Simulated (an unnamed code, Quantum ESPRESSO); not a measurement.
System: RbH, space group Fm-3m.

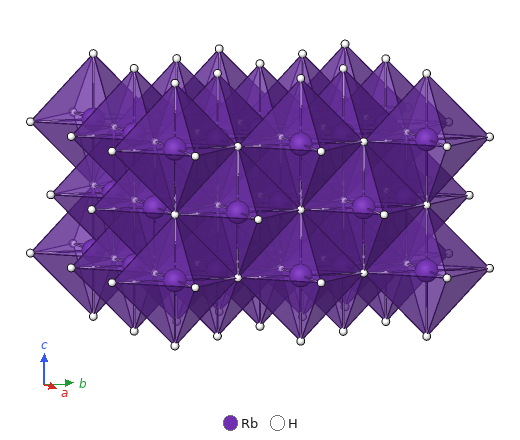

The structure (rubidium purple, hydrogen white). 2×2×1 conventional cells are drawn. Some periodic images of atoms are drawn too.

```xyz
2
Lattice="0.0000 2.8930 2.8930 2.8930 0.0000 2.8930 2.8930 2.8930 0.0000" Properties=species:S:1:pos:R:3 pbc="T T T"
Rb    0.0000    0.0000    0.0000
H     2.8930    2.8930    2.8930
```

Computed with the unnamed code: DFT LDA, scalar-relativistic, plane waves, PseudoDojo norm-conserving pseudopotentials. Run with cutoff 1006.82 eV, 8×8×8 k-mesh, fixed occupations. Semilocal functionals usually give gaps that are too small, and light masses that are too light along with them. Spin–orbit coupling is left out, which can shift and split bands of the heavier elements.

Transverse modes.

The database entry behind the starting cell differs from later determinations by our own check (0.1 to 0.3 % short, probably kX units), so it need not match the best structure at ambient conditions.

Q: Give the infrared spectrum at this level of theory.

2 atoms give 3 optical modes at Γ; symmetry groups them and decides which can show, and 1 distinct line is stronger than 1 % of the strongest. The crystal has an inversion centre, so only odd (u) modes absorb infrared light. The strongest infrared line lies at 483 cm⁻¹ (T1u).

Transverse modes. Infrared lines, with heights relative to the strongest:

```csv
position (cm⁻¹),label,"IR intensity ((D/A)^2/amu), degenerate modes summed, relative"
483,T1u,100
```

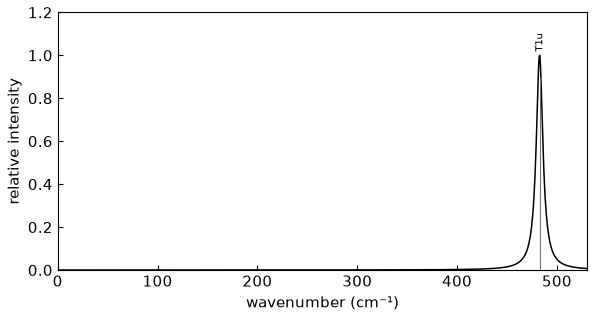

The infrared spectrum, broadened with Lorentzians of width 8 cm⁻¹; bars mark the lines.

Wall times in the study that this comes from, which may hold more runs than are used here (LDA, RbH, 2 atoms), on shared hosts:

| program | run | k-mesh | cutoff | dense mesh | hardware | runs | wall time |
| --- | --- | --- | --- | --- | --- | --- | --- |
| unnamed code | SCF | 6×6×6 | 1006.8 eV | – | 4 threads of Arm Neoverse V1 | 1 | 0.41 s |
| unnamed code | SCF | 8×8×8 | 1006.8 eV | – | 4 threads of Arm Neoverse V1 | 1 | 0.83 s |
| unnamed code | SCF, dense-mesh levels and bands, from a saved state | 8×8×8 | 1006.8 eV | 20×20×20 | 4 threads of Arm Neoverse V1 | 1 | 5.1 s |
| unnamed code | SCF and states at listed k-points, from a saved state | 8×8×8 | 1006.8 eV | – | 4 threads of Arm Neoverse V1 | 1 | 2.2 s |
| unnamed code | SCF and states at listed k-points | 6×6×6 | 1006.8 eV | – | 4 threads of Arm Neoverse V1 | 6 | 0.73 to 1.2 s each |
| unnamed code | DFPT phonons | 8×8×8 | 1006.8 eV | – | 4 threads of Arm Neoverse V1 | 1 | 14 s |

Each time is that of one step. Some steps read the files of earlier runs, which need not all be listed here.

[Launcher and loader lines and one remark on files are left out of these logs.]

[Logs are printed without paths, hosts, clocks, repeated set-up lines and the standing remarks that a program may print on its own settings, such as how far it seeks lower states.]

[Hosts, paths, dates, database ids (printed as entryN), source tags and the programs' standing remarks are cut or masked in the printed files.]

[This study's Quantum ESPRESSO runs used version 7.5.]
